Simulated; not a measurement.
# C₃H₅AlO: a spread of methods and bases

How do the results and run time of C₃H₅AlO respond when the settings are drawn wide?

The runs use an electronic-structure code, Gaussian basis; the settings change from run to run.

## Step 1: The molecule

An earlier PBE0-D4 in a triple-zeta def2 set relaxation fixed the geometry.

SMILES `C=[C]1[O][Al]1[CH3]`, 10 atoms, charge 0, spin multiplicity 1.

Atoms are counted from 1 here; the program's logs count them from 0.

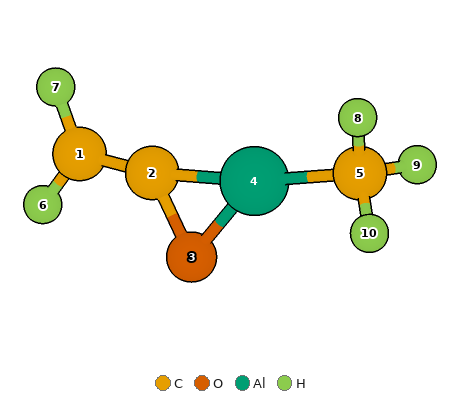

The geometry (carbon amber, oxygen orange, aluminium teal, hydrogen green); atoms are numbered from 1 in the order of the file.

## Step 2: revPBE/def2-TZVPP

Set apart from the defaults: atoms shaken by 0.03 Å, density fitting with cc-pVTZ-jkfit, D3(BJ) with three-body dispersion.

File in.yaml:

```yaml
crystal:
  periodic: [false, false, false]
  atoms:
    - {symbol: C, position_ang: [-0.866818, -1.969004, 1.556267]}
    - {symbol: C, position_ang: [-0.294875, -1.048654, 0.774452]}
    - {symbol: O, position_ang: [0.967696, -1.120589, 0.223834]}
    - {symbol: Al, position_ang: [0.185975, 0.308086, -0.296189]}
    - {symbol: C, position_ang: [0.505537, 1.871265, -1.327205]}
    - {symbol: H, position_ang: [-0.346927, -2.906465, 1.754158]}
    - {symbol: H, position_ang: [-1.881111, -1.819399, 1.964270]}
    - {symbol: H, position_ang: [-0.026725, 2.778121, -1.008629]}
    - {symbol: H, position_ang: [0.211220, 1.760530, -2.381334]}
    - {symbol: H, position_ang: [1.615699, 2.130459, -1.398793]}
basis:
  gaussian: {orbitals: def2-TZVPP, fitting: {mean_field: cc-pVTZ-jkfit}}
hamiltonian: {xc: {name: revPBE}, dispersion: d3bjatm}
```

On the command line:

```
$ dft run in.yaml --threads 2 --pin off --events-out ev --progress --plain --max-ram 4352MiB
```

Standard output:

```text
Functional definition: revPBE
  name "revPBE"
  cite "Zhang & Yang, Phys. Rev. Lett. 80, 890 (1998) doi:10.1103/PhysRevLett.80.890"
  cite "Perdew, Burke & Ernzerhof, Phys. Rev. Lett. 77, 3865 (1996) doi:10.1103/PhysRevLett.77.3865"
  parameter kappa = 1.245
  parameter beta = 0.06672455060314922
  exchange = pbe_x(kappa = kappa, mu = beta*pi^2/3)
  correlation = pbe_c(beta = beta)
587 factors; integrals over basis functions are off by at most 8.2e-1 eV
mean field evaluation 1: about -11814.4938 eV, gradient 9.4e1 eV
mean field evaluation 2: about -11722.9912 eV, gradient 1.9e2 eV
mean field evaluation 4: about -11833.4857 eV, gradient 2.4e1 eV
mean field evaluation 8: about -11834.7692 eV, gradient 7.9e-1 eV
mean field evaluation 16: about -11834.7670 eV, gradient 9.9e-5 eV
mean field -11834.76703368 eV, -434.9196665945 hartree, gradient 3.0e-5 eV, S^2 0.000000; 0 other end points of the search recorded, 0 dependent functions left out
reference -11834.76709135 eV, -434.9196687140 hartree; 22, 22 occupied and 214, 214 virtual orbitals, 587 factors
Total energy: -11835.19312467 eV, -434.9353251496 hartree
```

Wall time 1.8 s (2 threads of Intel Xeon 6975P-C, shared host).

## Step 3: r2SCANh/6-31++G**

Set apart from the defaults: atoms shaken by 0.03 Å, a grid of angular degree 11, finite nuclei, D4 dispersion, relativity set to none.

File in.yaml:

```yaml
crystal:
  periodic: [false, false, false]
  atoms:
    - {symbol: C, position_ang: [-0.881566, -2.021609, 1.535128]}
    - {symbol: C, position_ang: [-0.297408, -1.070514, 0.758876]}
    - {symbol: O, position_ang: [0.958309, -1.168745, 0.125573]}
    - {symbol: Al, position_ang: [0.160133, 0.330376, -0.272146]}
    - {symbol: C, position_ang: [0.504165, 1.941346, -1.360548]}
    - {symbol: H, position_ang: [-0.395228, -2.904698, 1.821024]}
    - {symbol: H, position_ang: [-1.890109, -1.839366, 1.949640]}
    - {symbol: H, position_ang: [-0.050768, 2.766195, -0.964476]}
    - {symbol: H, position_ang: [0.240534, 1.777989, -2.407472]}
    - {symbol: H, position_ang: [1.524552, 2.192105, -1.346712]}
basis:
  gaussian: {orbitals: "6-31++G**", final_grid: {core_spheres: 5, valence_spheres: 4, degree: 11}, nuclear_model: gaussian}
hamiltonian: {xc: {name: r2SCANh}, dispersion: d4, pseudopotentials: {relativity: none}}
output: {forces: true}
```

Launched as before.

Standard output:

```text
Functional definition: r2SCANh
  name "r2SCANh"
  cite "Bursch, Neugebauer, Ehlert & Grimme, J. Chem. Phys. 156, 134105 (2022) doi:10.1063/5.0086040"
  cite "Furness, Kaplan, Ning, Perdew & Sun, J. Phys. Chem. Lett. 11, 8208 (2020) doi:10.1021/acs.jpclett.0c02405"
  cite "Furness, Kaplan, Ning, Perdew & Sun, J. Phys. Chem. Lett. 11, 9248 (2020) doi:10.1021/acs.jpclett.0c03077"
  parent r2scan
  parameter a = 0.1
  parameter k0 = 0.174
  parameter k1 = 0.065
  parameter a1 = 4.9479
  exchange = (1 - a)*r2scan_x(k0 = k0, k1 = k1, a1 = a1) + a*exact_x
  correlation = r2scan_c
1144 factors; integrals over basis functions are off by at most 1.3e-3 eV
mean field evaluation 1: about -11814.5363 eV, gradient 8.3e1 eV
mean field evaluation 2: about -11770.6846 eV, gradient 1.5e2 eV
mean field evaluation 4: about -11830.6670 eV, gradient 1.1e1 eV
mean field evaluation 8: about -11831.0528 eV, gradient 7.4e-1 eV
mean field evaluation 16: about -11831.1349 eV, gradient 9.7e-5 eV
mean field -11831.13492396 eV, -434.7861890244 hartree, gradient 1.8e-5 eV, S^2 0.000000; 0 other end points of the search recorded, 0 dependent functions left out
the calculation of the forces begins
reference -11831.13495635 eV, -434.7861902147 hartree; 22, 22 occupied and 107, 107 virtual orbitals, 1144 factors
Total energy: -11831.18035007 eV, -434.7878584030 hartree
Atom 0 at    -0.881566    -2.021609     1.535128 Å, force    -0.908730     2.535669    -0.674458 eV/Å
Atom 1 at    -0.297408    -1.070514     0.758876 Å, force    -1.392743    -2.339721     1.653347 eV/Å
Atom 2 at     0.958309    -1.168745     0.125573 Å, force     0.312627     0.145340    -0.058488 eV/Å
Atom 3 at     0.160133     0.330376    -0.272146 Å, force     0.591279     1.454968    -1.198129 eV/Å
Atom 4 at     0.504165     1.941346    -1.360548 Å, force    -1.106910    -1.468937     0.020651 eV/Å
Atom 5 at    -0.395228    -2.904698     1.821024 Å, force     0.815831    -1.331323     0.227429 eV/Å
Atom 6 at    -1.890109    -1.839366     1.949640 Å, force     0.738711    -0.038905    -0.324452 eV/Å
Atom 7 at    -0.050768     2.766195    -0.964476 Å, force    -0.462152     0.692084     0.158216 eV/Å
Atom 8 at     0.240534     1.777989    -2.407472 Å, force    -0.217863     0.002906     0.035735 eV/Å
Atom 9 at     1.524552     2.192105    -1.346712 Å, force     1.629948     0.347919     0.160149 eV/Å
Dipole moment:    -0.110166     0.786896    -0.359684 e Å
```

Run time: 2.4 s. Hardware: 2 threads of Intel Xeon 6975P-C, shared host.

Largest force 3.186 eV/Å, dipole 4.19 D.

## Step 4: B3LYP/def2-SVP

This run has D3(BJ) with three-body dispersion.

File in.yaml:

```yaml
crystal:
  periodic: [false, false, false]
  atoms:
    - {symbol: C, position_ang: [-0.860753, -1.988600, 1.580069]}
    - {symbol: C, position_ang: [-0.315505, -1.082880, 0.786656]}
    - {symbol: O, position_ang: [0.961860, -1.150488, 0.172572]}
    - {symbol: Al, position_ang: [0.203805, 0.334757, -0.283150]}
    - {symbol: C, position_ang: [0.520329, 1.908332, -1.352583]}
    - {symbol: H, position_ang: [-0.335575, -2.905725, 1.831950]}
    - {symbol: H, position_ang: [-1.847650, -1.825306, 1.992110]}
    - {symbol: H, position_ang: [-0.047939, 2.765693, -0.986315]}
    - {symbol: H, position_ang: [0.222539, 1.726354, -2.389000]}
    - {symbol: H, position_ang: [1.581989, 2.166864, -1.349408]}
basis:
  gaussian: {orbitals: def2-SVP}
hamiltonian: {xc: {name: B3LYP}, dispersion: d3bjatm}
```

The command is unchanged.

Standard output:

```text
Functional definition: B3LYP
  name "B3LYP"
  cite "Stephens, Devlin, Chabalowski & Frisch, J. Phys. Chem. 98, 11623 (1994) doi:10.1021/j100096a001"
  cite "Becke, Phys. Rev. A 38, 3098 (1988) doi:10.1103/PhysRevA.38.3098"
  cite "Lee, Yang & Parr, Phys. Rev. B 37, 785 (1988) doi:10.1103/PhysRevB.37.785"
  cite "Vosko, Wilk & Nusair, Can. J. Phys. 58, 1200 (1980) doi:10.1139/p80-159"
  parameter a0 = 0.2
  parameter ax = 0.72
  parameter ac = 0.81
  exchange = (1 - a0 - ax)*slater_x + ax*b88_x + a0*exact_x
  correlation = (1 - ac)*vwn_rpa_c + ac*lyp_c
1133 factors; their error is unknown
mean field evaluation 1: about -11816.9997 eV, gradient 7.2e1 eV
mean field evaluation 2: about -11782.0168 eV, gradient 1.4e2 eV
mean field evaluation 4: about -11829.7205 eV, gradient 7.9e0 eV
mean field evaluation 8: about -11829.8892 eV, gradient 1.5e-1 eV
mean field evaluation 16: about -11829.9531 eV, gradient 2.1e-4 eV
mean field -11829.95306441 eV, -434.7427564870 hartree, gradient 6.3e-5 eV, S^2 0.000000; 0 other end points of the search recorded, 0 dependent functions left out
reference -11829.95332247 eV, -434.7427659703 hartree; 22, 22 occupied and 77, 77 virtual orbitals, 1133 factors
Total energy: -11830.25994754 eV, -434.7540342340 hartree
```

Run time: 1.1 s. Hardware: 2 threads of Intel Xeon 6975P-C, shared host.

## Step 5: PBE-QIDH/def2-TZVPD

Options: atoms shaken by 0.03 Å, finite nuclei.

File in.yaml:

```yaml
crystal:
  periodic: [false, false, false]
  atoms:
    - {symbol: C, position_ang: [-0.885928, -1.991172, 1.605544]}
    - {symbol: C, position_ang: [-0.379231, -1.076492, 0.802572]}
    - {symbol: O, position_ang: [0.917211, -1.143294, 0.189665]}
    - {symbol: Al, position_ang: [0.222793, 0.337665, -0.297816]}
    - {symbol: C, position_ang: [0.535723, 1.890269, -1.313050]}
    - {symbol: H, position_ang: [-0.324495, -2.923633, 1.833367]}
    - {symbol: H, position_ang: [-1.855770, -1.902223, 2.042384]}
    - {symbol: H, position_ang: [-0.076630, 2.764716, -0.930599]}
    - {symbol: H, position_ang: [0.202989, 1.703720, -2.383299]}
    - {symbol: H, position_ang: [1.650266, 2.153188, -1.333460]}
basis:
  gaussian: {orbitals: def2-TZVPD, nuclear_model: gaussian}
hamiltonian: {xc: {name: PBE-QIDH}}
```

Launched as before.

Standard output:

```text
Functional definition: PBE-QIDH
  name "PBE-QIDH"
  cite "Brémond, Sancho-García, Pérez-Jiménez & Adamo, J. Chem. Phys. 141, 031101 (2014) doi:10.1063/1.4890314"
  cite "Perdew, Burke & Ernzerhof, Phys. Rev. Lett. 77, 3865 (1996) doi:10.1103/PhysRevLett.77.3865"
  parameter a = 3^(-1/3)
  parameter c = 1/3
  exchange = (1 - a)*pbe_x + a*exact_x
  correlation = (1 - c)*pbe_c + c*(mp2_os + mp2_ss)
1591 factors; integrals over basis functions are off by at most 1.0e-3 eV
mean field evaluation 1: about -11810.2496 eV, gradient 5.4e1 eV
mean field evaluation 2: about -11810.3578 eV, gradient 5.4e1 eV
mean field evaluation 4: about -11816.6417 eV, gradient 9.2e0 eV
mean field evaluation 8: about -11816.8175 eV, gradient 5.0e-1 eV
mean field evaluation 16: about -11816.8183 eV, gradient 5.6e-4 eV
mean field -11816.81831258 eV, -434.2600632602 hartree, gradient 2.4e-6 eV, S^2 0.000000; 0 other end points of the search recorded, 0 dependent functions left out
9 core orbitals not correlated: weight in the atoms' cores, before any rotation towards them, 1.000 or more for the frozen orbitals, at most 0.000 for the correlated occupied ones
reference -11816.81832949 eV, -434.2600638815 hartree; 13, 13 occupied and 217, 217 virtual orbitals, 1591 factors
second order -24.48125519 eV of doubles, -0.00000000 eV of singles
Total energy: -11824.97874788 eV, -434.5599537262 hartree
```

Wall time 8.5 s (2 threads of Intel Xeon 6975P-C, shared host); peak memory 0.69 GiB.

## Step 6: r2SCAN0/def2-TZVPD

Set apart from the defaults: D4 dispersion, high accuracy.

File in.yaml:

```yaml
crystal:
  periodic: [false, false, false]
  atoms:
    - {symbol: C, position_ang: [-0.860753, -1.988600, 1.580069]}
    - {symbol: C, position_ang: [-0.315505, -1.082880, 0.786656]}
    - {symbol: O, position_ang: [0.961860, -1.150488, 0.172572]}
    - {symbol: Al, position_ang: [0.203805, 0.334757, -0.283150]}
    - {symbol: C, position_ang: [0.520329, 1.908332, -1.352583]}
    - {symbol: H, position_ang: [-0.335575, -2.905725, 1.831950]}
    - {symbol: H, position_ang: [-1.847650, -1.825306, 1.992110]}
    - {symbol: H, position_ang: [-0.047939, 2.765693, -0.986315]}
    - {symbol: H, position_ang: [0.222539, 1.726354, -2.389000]}
    - {symbol: H, position_ang: [1.581989, 2.166864, -1.349408]}
basis:
  gaussian: {orbitals: def2-TZVPD}
hamiltonian: {xc: {name: r2SCAN0}, dispersion: d4}
accuracy: high
```

Launched as before.

Standard output:

```text
Functional definition: r2SCAN0
  name "r2SCAN0"
  cite "Bursch, Neugebauer, Ehlert & Grimme, J. Chem. Phys. 156, 134105 (2022) doi:10.1063/5.0086040"
  cite "Furness, Kaplan, Ning, Perdew & Sun, J. Phys. Chem. Lett. 11, 8208 (2020) doi:10.1021/acs.jpclett.0c02405"
  cite "Furness, Kaplan, Ning, Perdew & Sun, J. Phys. Chem. Lett. 11, 9248 (2020) doi:10.1021/acs.jpclett.0c03077"
  parent r2scan
  parameter a = 0.25
  parameter k0 = 0.174
  parameter k1 = 0.065
  parameter a1 = 4.9479
  exchange = (1 - a)*r2scan_x(k0 = k0, k1 = k1, a1 = a1) + a*exact_x
  correlation = r2scan_c
3943 factors; integrals over basis functions are off by at most 5.8e-9 eV
mean field evaluation 1: about -11821.0534 eV, gradient 7.4e1 eV
mean field evaluation 2: about -11808.1210 eV, gradient 1.1e2 eV
mean field evaluation 4: about -11833.0337 eV, gradient 6.0e0 eV
mean field evaluation 8: about -11833.2876 eV, gradient 1.0e0 eV
mean field evaluation 16: about -11833.2899 eV, gradient 2.4e-4 eV
mean field -11833.28994941 eV, -434.8653847487 hartree, gradient 4.6e-8 eV, S^2 0.000000; 0 other end points of the search recorded, 0 dependent functions left out
reference -11833.28995056 eV, -434.8653847909 hartree; 22, 22 occupied and 217, 217 virtual orbitals, 3943 factors
Total energy: -11833.34022352 eV, -434.8672322882 hartree
```

Wall time 21 s (2 threads of Intel Xeon 6975P-C, shared host); peak memory 1.7 GiB.

(Continued in part 2 of 2.)
